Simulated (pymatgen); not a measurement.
# Site occupancy in a powder pattern: Ce for Ti in TiFeH₂

TiFeH₂ in the monoclinic space group P2/m, a = 4.697 Å, b = 2.835 Å, c = 4.708 Å and β = 97.0°. Kinematic patterns for neutrons of 1.909 Å, with 50 % of the Ti atoms replaced at random by Ce. Each pattern is scaled to its strongest line.

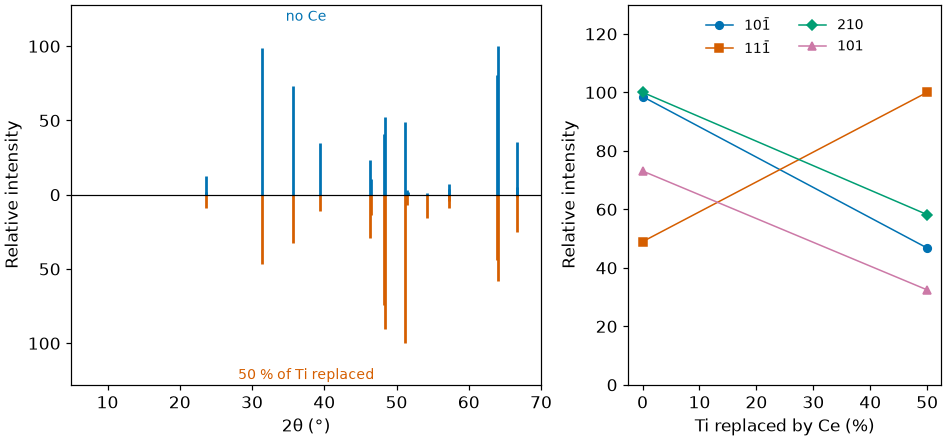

(101̄) at 31.44° changes most, from 99 % of the strongest line to 47 %. The cell was kept fixed, so the lines stay where they are; in a real solid solution the lattice constants would change too and shift them.

Unless a measurement is named, the values are calculated.

Run times and hardware (pymatgen, neutron powder pattern, TiFeH2): 2 runs, 1.2 s each, on 1 thread of Arm Neoverse V2, shared host.
